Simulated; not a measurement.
# Single-point calculation of C2H3ClSi

The run: single-point calculation of C2H3ClSi. Method and program: RKS PBE-D4/def2-TZVPP.

The geometry comes from this level: PBE0-D4/def2-TZVP.

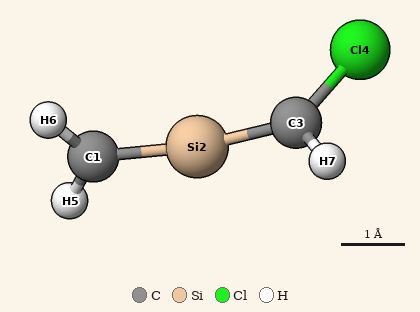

**Figure 1.** The input geometry (ball-and-stick view, seen at a tilt; atoms are numbered from 1 in the order of the input). Bond lengths as drawn: C–Cl 1.72 Å, C–H 1.08 Å and C–Si 1.69 to 1.70 Å.

## Summary

| quantity | value |
| --- | --- |
| outcome | converged |
| total energy | −22509.2701 eV |
| mean-field energy | −22509.1083 eV |
| dispersion energy | −0.1618 eV |
| SCF solution under orbital rotations | stable |
| hardware | 2 threads of AMD EPYC, 23 GiB of memory available, shared host |
| wall time | 1.6 s (CPU time 2.9 s) |
| peak memory | 0.21 GiB |

## Input file
```yaml
crystal:
  periodic: [false, false, false]
  atoms:
    - {symbol: C, position_ang: [-1.828145, 0.833330, -0.429370]}
    - {symbol: Si, position_ang: [-0.447562, -0.127392, -0.291852]}
    - {symbol: C, position_ang: [0.956413, -0.979343, 0.155280]}
    - {symbol: Cl, position_ang: [2.566259, -0.435963, -0.137271]}
    - {symbol: H, position_ang: [-2.406365, 0.855159, -1.343403]}
    - {symbol: H, position_ang: [-2.176802, 1.426182, 0.407073]}
    - {symbol: H, position_ang: [0.887859, -2.003259, 0.501106]}
basis:
  gaussian: {orbitals: def2-TZVPP}
hamiltonian: {xc: pbe, dispersion: d4}
```

Command:
```bash
dft run in.yaml --threads 2 --pin off --events-out ev --progress --plain --max-ram 4352MiB
```

## The program's output
```
Functional definition: PBE
  name "PBE"
  cite "Perdew, Burke & Ernzerhof, Phys. Rev. Lett. 77, 3865 (1996) doi:10.1103/PhysRevLett.77.3865"
  parent pbe
  parameter kappa = 0.804
  parameter beta = 0.06672455060314922
  exchange = pbe_x(kappa = kappa, mu = beta*pi^2/3)
  correlation = pbe_c(beta = beta)
1119 factors; their error is unknown
mean field evaluation 1: about -22488.9498 eV, gradient 9.1e1 eV
mean field evaluation 2: about -22446.5273 eV, gradient 1.3e2 eV
mean field evaluation 4: about -22508.5417 eV, gradient 1.4e1 eV
mean field evaluation 8: about -22509.1382 eV, gradient 1.9e-1 eV
mean field evaluation 16: about -22509.1083 eV, gradient 1.9e-4 eV
mean field -22509.10828265 eV, -827.1944721658 hartree, gradient 1.9e-5 eV, S^2 0.000000; 0 other end points of the search recorded, 0 dependent functions left out
reference -22509.10832078 eV, -827.1944735669 hartree; 23, 23 occupied and 165, 165 virtual orbitals, 1119 factors
Total energy: -22509.27012857 eV, -827.2004198937 hartree
```
